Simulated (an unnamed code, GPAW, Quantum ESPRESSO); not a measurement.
# AgI: valence-band photoemission, part 6 of 7

Wanted: projected DOS of AgI, weighted into photoemission and X-ray emission spectra, at several levels of theory.

unnamed code, Quantum ESPRESSO 7.5 and GPAW 26.7.0; DFT, PBE, plane-wave PAW, default files, scalar-relativistic (the session's first sound run).

So far, pressure (GPa): step 2 (the base run, PBE) 1.83; step 3 (with spin–orbit coupling, PBE spin-orbit) 1.84; step 4 (another volume, PBE) 0.573; step 5 (Quantum ESPRESSO: self-consistent run) 1.37.

The database entry behind the starting cell is an old determination (1935), so it need not match the best structure at ambient conditions.

**8. Quantum ESPRESSO: bands**

Level of this step: DFT, PBE, plane waves, ultrasoft GBRV pseudopotentials, scalar-relativistic (Quantum ESPRESSO).

The bands are solved at chosen points on the fixed potential.

The input, bands.in:

```
&control
  calculation = 'bands'
  prefix = 'pes'
  outdir = './tmp'
  pseudo_dir = './pp'
  verbosity = 'high'
/
&system
  ibrav = 0
  nat = 4
  ntyp = 2
  ecutwfc = 40.0
  ecutrho = 200.0
  occupations = 'smearing'
  nbnd = 38
  smearing = 'fd'
  degauss = 0.00147
/
&electrons
  conv_thr = 4e-09
  mixing_beta = 0.5
  electron_maxstep = 120
  diago_full_acc = .true.
/
ATOMIC_SPECIES
I 126.9045 i_pbe_v1.uspp.F.UPF
Ag 107.8682 ag_pbe_v1.4.uspp.F.UPF
CELL_PARAMETERS angstrom
 4.590000000 0.000000000 0.000000000
 -2.295000000 3.975056603 0.000000000
 0.000000000 0.000000000 7.520000000
ATOMIC_POSITIONS crystal
I 0.333333333 0.666666667 0.500000000
I 0.666666667 0.333333333 0.000000000
Ag 0.333333333 0.666666667 0.130000000
Ag 0.666666667 0.333333333 0.630000000
K_POINTS crystal
93
 0.00000000 0.00000000 0.00000000 1
 0.05000000 0.00000000 0.00000000 1
 0.10000000 0.00000000 0.00000000 1
 0.15000000 0.00000000 0.00000000 1
 0.20000000 0.00000000 0.00000000 1
 0.25000000 0.00000000 0.00000000 1
 ! [... 85 more points ...]
 0.33333300 0.33333300 0.05000000 1
 0.33333300 0.33333300 0.00000000 1
```

The run is started by

```console
OMP_NUM_THREADS=1 mpirun -n 4 pw.x -nk 4 -in bands.in > bands.out
```

What it wrote:

```text
[banner, memory and clock lines left out]
Program PWSCF v.7.5 starts

          URL

     Atomic positions and unit cell read from directory:
     ./tmp/pes.save/

     Message from routine setup:
     using ibrav=0 with symmetry is DISCOURAGED, use correct ibrav instead

     G-vector sticks info

     bravais-lattice index     =            0
     lattice parameter (alat)  =       8.6738  a.u.
     unit-cell volume          =     925.9136 (a.u.)^3
     number of atoms/cell      =            4
     number of atomic types    =            2
     number of electrons       =        52.00
     number of Kohn-Sham states=           38
     kinetic-energy cutoff     =      40.0000  Ry
     charge density cutoff     =     200.0000  Ry
     Exchange-correlation=  SLA  PW   PBX  PBC
                           (   1   4   3   4   0   0   0)

     celldm(1)=   8.673843  celldm(2)=   0.000000  celldm(3)=   0.000000
     celldm(4)=   0.000000  celldm(5)=   0.000000  celldm(6)=   0.000000

     crystal axes: (cart. coord. in units of alat)
               a(1) = (   1.000000   0.000000   0.000000 )
               a(2) = (  -0.500000   0.866025   0.000000 )
               a(3) = (   0.000000   0.000000   1.638344 )

     reciprocal axes: (cart. coord. in units 2 pi/alat)
               b(1) = (  1.000000  0.577350 -0.000000 )
               b(2) = (  0.000000  1.154701  0.000000 )
               b(3) = (  0.000000 -0.000000  0.610372 )

     PseudoPot. # 1 for I  read from file:
     ./pp/i_pbe_v1.uspp.F.UPF
     Pseudo is Ultrasoft + core correction, Zval =  7.0
     Generated by new atomic code, or converted to UPF format
     Using radial grid of  893 points,  6 beta functions with:
                l(1) =   0
                l(2) =   0
                l(3) =   1
                l(4) =   1
                l(5) =   2
                l(6) =   2
     Q(r) pseudized with  8 coefficients,  rinner =    1.500   1.500   1.500
                                                       1.500   1.500

     PseudoPot. # 2 for Ag read from file:
     ./pp/ag_pbe_v1.4.uspp.F.UPF
     Pseudo is Ultrasoft + core correction, Zval = 19.0
     Generated by new atomic code, or converted to UPF format
     Using radial grid of  887 points,  6 beta functions with:
                l(1) =   0
                l(2) =   0
                l(3) =   1
                l(4) =   1
                l(5) =   2
                l(6) =   2
     Q(r) pseudized with  6 coefficients,  rinner =    1.300   1.300   1.300
                                                       1.300   1.300

     atomic species   valence    mass     pseudopotential
     I                 7.00   126.90450     I ( 1.00)
     Ag               19.00   107.86820     Ag( 1.00)

     12 Sym. Ops. (no inversion) found ( 6 have fractional translation)

                                    s                        frac. trans.

      isym =  1     identity

 cryst.   s( 1) = (     1          0          0      )
                  (     0          1          0      )
                  (     0          0          1      )

 cart.    s( 1) = (  1.0000000  0.0000000  0.0000000 )
                  (  0.0000000  1.0000000  0.0000000 )
                  (  0.0000000  0.0000000  1.0000000 )

      isym =  2     180 deg rotation - cart. axis [0,0,1]

 cryst.   s( 2) = (    -1          0          0      )    f =(  0.0000000 )
                  (     0         -1          0      )       (  0.0000000 )
                  (     0          0          1      )       (  0.5000000 )

 cart.    s( 2) = ( -1.0000000  0.0000000  0.0000000 )    f =(  0.0000000 )
                  (  0.0000000 -1.0000000  0.0000000 )       (  0.0000000 )
                  (  0.0000000  0.0000000  1.0000000 )       (  0.8191721 )

      isym =  3      60 deg rotation - cryst. axis [0,0,1]

 cryst.   s( 3) = (     1          1          0      )    f =(  0.0000000 )
                  (    -1          0          0      )       (  0.0000000 )
                  (     0          0          1      )       (  0.5000000 )

 cart.    s( 3) = (  0.5000000 -0.8660254  0.0000000 )    f =(  0.0000000 )
                  (  0.8660254  0.5000000  0.0000000 )       (  0.0000000 )
                  (  0.0000000  0.0000000  1.0000000 )       (  0.8191721 )

      isym =  4      60 deg rotation - cryst. axis [0,0,-1]

 cryst.   s( 4) = (     0         -1          0      )    f =(  0.0000000 )
                  (     1          1          0      )       ( -0.0000000 )
                  (     0          0          1      )       (  0.5000000 )

 cart.    s( 4) = (  0.5000000  0.8660254  0.0000000 )    f =(  0.0000000 )
                  ( -0.8660254  0.5000000  0.0000000 )       ( -0.0000000 )
                  (  0.0000000  0.0000000  1.0000000 )       (  0.8191721 )

      isym =  5     120 deg rotation - cryst. axis [0,0,1]

 cryst.   s( 5) = (     0          1          0      )
                  (    -1         -1          0      )
                  (     0          0          1      )

 cart.    s( 5) = ( -0.5000000 -0.8660254  0.0000000 )
                  (  0.8660254 -0.5000000  0.0000000 )
                  (  0.0000000  0.0000000  1.0000000 )

      isym =  6     120 deg rotation - cryst. axis [0,0,-1]

 cryst.   s( 6) = (    -1         -1          0      )
                  (     1          0          0      )
                  (     0          0          1      )

 cart.    s( 6) = ( -0.5000000  0.8660254  0.0000000 )
                  ( -0.8660254 -0.5000000  0.0000000 )
                  (  0.0000000  0.0000000  1.0000000 )

      isym =  7     inv. 180 deg rotation - cart. axis [0,1,0]

 cryst.   s( 7) = (     1          0          0      )    f =(  0.0000000 )
                  (    -1         -1          0      )       (  0.0000000 )
                  (     0          0          1      )       (  0.5000000 )

 cart.    s( 7) = (  1.0000000  0.0000000  0.0000000 )    f =(  0.0000000 )
                  (  0.0000000 -1.0000000  0.0000000 )       (  0.0000000 )
                  (  0.0000000  0.0000000  1.0000000 )       (  0.8191721 )

      isym =  8     inv. 180 deg rotation - cart. axis [1,0,0]

 cryst.   s( 8) = (    -1          0          0      )
                  (     1          1          0      )
                  (     0          0          1      )

 cart.    s( 8) = ( -1.0000000  0.0000000  0.0000000 )
                  (  0.0000000  1.0000000  0.0000000 )
                  (  0.0000000  0.0000000  1.0000000 )

      isym =  9     inv. 180 deg rotation - cryst. axis [1,-1,0]

 cryst.   s( 9) = (     0          1          0      )    f =(  0.0000000 )
                  (     1          0          0      )       (  0.0000000 )
[...]
k(   90) = (   0.3333330   0.3333330   0.1500000), wk =   0.0215054
        k(   91) = (   0.3333330   0.3333330   0.1000000), wk =   0.0215054
        k(   92) = (   0.3333330   0.3333330   0.0500000), wk =   0.0215054
        k(   93) = (   0.3333330   0.3333330   0.0000000), wk =   0.0215054

     Dense  grid:    44205 G-vectors     FFT dimensions: (  40,  40,  64)

     Smooth grid:    31671 G-vectors     FFT dimensions: (  36,  36,  60)

     Check: negative core charge=   -0.000003

     The potential is recalculated from file :
     ./tmp/pes.save/charge-density

     Starting wfcs are   34 randomized atomic wfcs +    4 random wfcs

     Band Structure Calculation
     Davidson diagonalization with overlap

     Computing kpt #:     1  of    24 on this pool

     Computing kpt #:     2  of    24 on this pool

     Computing kpt #:     3  of    24 on this pool

     Computing kpt #:     4  of    24 on this pool

     Computing kpt #:     5  of    24 on this pool

     Computing kpt #:     6  of    24 on this pool

     Computing kpt #:     7  of    24 on this pool

     Computing kpt #:     8  of    24 on this pool

     Computing kpt #:     9  of    24 on this pool

     Computing kpt #:    10  of    24 on this pool

     Computing kpt #:    11  of    24 on this pool

     Computing kpt #:    12  of    24 on this pool

     Computing kpt #:    13  of    24 on this pool

     Computing kpt #:    14  of    24 on this pool

     Computing kpt #:    15  of    24 on this pool

     Computing kpt #:    16  of    24 on this pool

     Computing kpt #:    17  of    24 on this pool

     Computing kpt #:    18  of    24 on this pool

     Computing kpt #:    19  of    24 on this pool

     Computing kpt #:    20  of    24 on this pool

     Computing kpt #:    21  of    24 on this pool

     Computing kpt #:    22  of    24 on this pool

     Computing kpt #:    23  of    24 on this pool

     Computing kpt #:    24  of    24 on this pool

     ethr =  7.69E-12,  avg # of iterations = 45.5

     End of band structure calculation

          k = 0.0000 0.0000 0.0000 (  3971 PWs)   bands (ev):

   -85.0127 -85.0127 -48.5244 -48.5239 -48.5174 -48.5174 -48.5172 -48.5172
    -7.2227  -6.9282   1.3385   1.4067   1.4146   1.4146   1.5775   1.5775
     2.4691   2.4691   2.5572   2.5572   2.6395   4.8253   4.8253   5.5373
     5.5716   5.5716   6.9466   8.2657  11.3554  11.3554  11.4918  12.2815
    12.2815  12.9499  14.2908  14.2908  14.4238  15.2707

          k = 0.0500 0.0289 0.0000 (  3961 PWs)   bands (ev):

   -85.0127 -85.0127 -48.5244 -48.5238 -48.5174 -48.5173 -48.5173 -48.5171
    -7.2167  -6.9252   1.3429   1.4076   1.4183   1.4184   1.5765   1.5837
     2.4659   2.4687   2.5527   2.5584   2.6469   4.7511   4.7980   5.4550
     5.5218   5.5562   7.0710   8.3499  11.2576  11.3861  11.5395  12.2219
    12.3323  12.9020  14.0572  14.2419  14.6419  15.4158

          k = 0.1000 0.0577 0.0000 (  3947 PWs)   bands (ev):

   -85.0127 -85.0127 -48.5244 -48.5238 -48.5173 -48.5173 -48.5171 -48.5171
    -7.1993  -6.9166   1.3554   1.3906   1.4294   1.4489   1.5743   1.6017
     2.4564   2.4682   2.5416   2.5617   2.6673   4.5516   4.7200   5.1908
     5.4731   5.5111   7.3584   8.5711  11.0447  11.4707  11.6407  12.0886
    12.4810  12.7767  13.7266  14.1452  15.0774  15.5686

          k = 0.1500 0.0866 0.0000 (  3953 PWs)   bands (ev):

   -85.0127 -85.0127 -48.5243 -48.5237 -48.5174 -48.5173 -48.5173 -48.5171
    -7.1716  -6.9034   1.3627   1.3767   1.4461   1.4952   1.5746   1.6308
     2.4415   2.4691   2.5280   2.5665   2.6980   4.2768   4.6018   4.8786
     5.3925   5.4396   7.7005   8.8537  10.8195  11.5870  11.6673  12.0683
    12.6159  12.7176  13.4500  14.0852  15.4516  15.8418

          k = 0.2000 0.1155 0.0000 (  3953 PWs)   bands (ev):

[...]
12.4980  13.0285  13.2504  14.1275  15.4314  16.3962

          k = 0.2500 0.1443 0.0000 (  3945 PWs)   bands (ev):

[...]
12.6840  13.1118  13.3994  14.3117  15.2760  16.4938

          k = 0.3000 0.1732 0.0000 (  3959 PWs)   bands (ev):

[...]
13.0039  13.1285  13.8173  14.6414  15.1043  16.1885

          k = 0.3500 0.2021 0.0000 (  3953 PWs)   bands (ev):

[...]
12.9605  13.6145  14.2644  15.0110  15.0884  15.8741

          k = 0.4000 0.2309 0.0000 (  3963 PWs)   bands (ev):

[...]
13.1194  14.1488  14.7045  15.0440  15.6111  15.6846

          k = 0.4500 0.2598 0.0000 (  3978 PWs)   bands (ev):

[...]
13.1717  14.6511  15.0614  15.0933  15.7212  16.1525

          k = 0.5000 0.2887 0.0000 (  3972 PWs)   bands (ev):

[...]
13.1713  14.8753  15.1131  15.2077  15.8079  16.5360

          k = 0.4833 0.3175 0.0000 (  3994 PWs)   bands (ev):

[...]
13.1601  14.8322  15.1382  15.1695  15.7605  16.5666

          k = 0.4667 0.3464 0.0000 (  3994 PWs)   bands (ev):

[...]
13.1271  14.7009  15.0492  15.2342  15.6638  16.4727

          k = 0.4500 0.3753 0.0000 (  3986 PWs)   bands (ev):

[...]
13.0739  14.5130  14.8484  15.3984  15.5758  16.2605

          k = 0.4333 0.4041 0.0000 (  3974 PWs)   bands (ev):

[...]
13.1766  14.3062  14.5906  15.5073  15.5918  16.0551

          k = 0.4167 0.4330 0.0000 (  3966 PWs)   bands (ev):

[...]
13.2895  14.1079  14.3020  15.4484  15.6973  15.8809

[...]
12.6665  12.6665  14.7627  14.7627  15.6293  15.6293

          k = 0.1333 0.2309 0.3052 (  3940 PWs)   bands (ev):

[...]
12.5030  12.5030  14.7684  14.7684  15.3707  15.3707

          k = 0.1000 0.1732 0.3052 (  3964 PWs)   bands (ev):

[...]
12.2148  12.2148  14.9060  14.9060  15.3342  15.3342

          k = 0.0667 0.1155 0.3052 (  3948 PWs)   bands (ev):

[...]
11.9383  11.9383  14.9799  14.9799  15.5001  15.5001

          k = 0.0333 0.0577 0.3052 (  3958 PWs)   bands (ev):

[...]
11.7559  11.7559  14.9502  14.9502  15.6808  15.6808

          k = 0.0000 0.0000 0.3052 (  3928 PWs)   bands (ev):

[...]
11.6726  11.6726  14.9066  14.9066  15.7468  15.7468

          k = 0.5000 0.2887 0.3052 (  3952 PWs)   bands (ev):

[...]
13.0218  13.0218  15.2204  15.2204  16.8490  16.8490

          k = 0.5000 0.2887 0.2747 (  3942 PWs)   bands (ev):

   -85.0127 -85.0127 -48.5240 -48.5239 -48.5175 -48.5174 -48.5173 -48.5173
    -6.8910  -6.8757   1.1742   1.1829   1.6684   1.6998   1.7127   1.7205
     2.5675   2.5746   2.6598   2.6637   2.7609   2.8107   4.2315   4.2613
     4.4282   4.4324   8.7362   8.9198  10.4481  10.5510  12.7790  12.8040
    13.0974  13.2536  15.1268  15.3405  16.8122  16.8792

          k = 0.5000 0.2887 0.2441 (  3944 PWs)   bands (ev):

   -85.0127 -85.0127 -48.5240 -48.5240 -48.5175 -48.5175 -48.5173 -48.5173
    -6.8986  -6.8683   1.1799   1.1979   1.6446   1.6934   1.7190   1.7477
     2.5645   2.5787   2.6519   2.6528   2.7505   2.8408   4.1131   4.1773
     4.4982   4.5159   8.6742   9.0167  10.4469  10.6221  12.6023  12.6255
[... further rows ...]
```

Numbers from this step:

- gap on the path: 1.375 eV
- least direct gap on the path: 1.375 eV
- valence top on path: 2.00e-4 eV

Electronic bands along the path, in eV, zero at the valence-band maximum; v1 is the highest filled band, c1 the lowest empty one:

```
    point     v4     v3     v2     v1    c1    c2    c3    c4
        Γ  -0.75  -0.03   0.00   0.00  1.38  2.69  5.78  5.78
        M  -2.19  -1.79  -1.04  -0.67  3.34  3.62  4.81  5.90
        K  -2.55  -1.52  -1.52  -1.26  4.35  4.52  4.52  6.80
        Γ  -0.75  -0.03   0.00   0.00  1.38  2.69  5.78  5.78
        A  -0.39  -0.39  -0.39  -0.39  2.69  2.69  5.68  5.68
        L  -1.23  -1.23  -1.23  -1.23  3.25  3.25  4.92  4.92
        H  -1.90  -1.90  -1.13  -1.13  3.93  3.93  5.67  5.67
        A  -0.39  -0.39  -0.39  -0.39  2.69  2.69  5.68  5.68
jump to L  -1.23  -1.23  -1.23  -1.23  3.25  3.25  4.92  4.92
        M  -2.19  -1.79  -1.04  -0.67  3.34  3.62  4.81  5.90
jump to H  -1.90  -1.90  -1.13  -1.13  3.93  3.93  5.67  5.67
        K  -2.55  -1.52  -1.52  -1.26  4.35  4.52  4.52  6.80
```

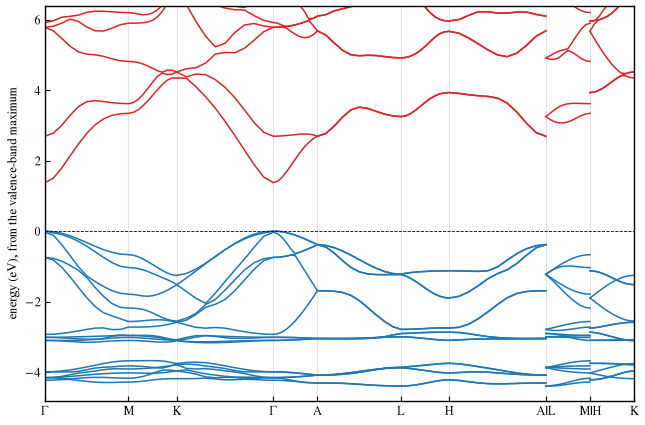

Electronic bands along the path; lines of filled and empty bands in two colours.

On this path the gap is direct, 1.38 eV, with the valence top at Γ and the conduction bottom at Γ.

(Continued in part 7 of 7.)

[Logs are printed without paths, hosts, clocks, repeated set-up lines and the standing remarks that a program may print on its own settings, such as how far it seeks lower states.]

[Hosts, paths, dates, database ids (printed as entryN), source tags and the programs' standing remarks are cut or masked in the printed files.]

[Maps of the electrostatic potential energy from the unnamed code leave out the sawtooth potential of an applied field or a dipole correction, so their vacuum need not be flat; work functions include it.]

[Peak lists hold at most the 14 tallest peaks of each spectrum; further lines can be left out.]
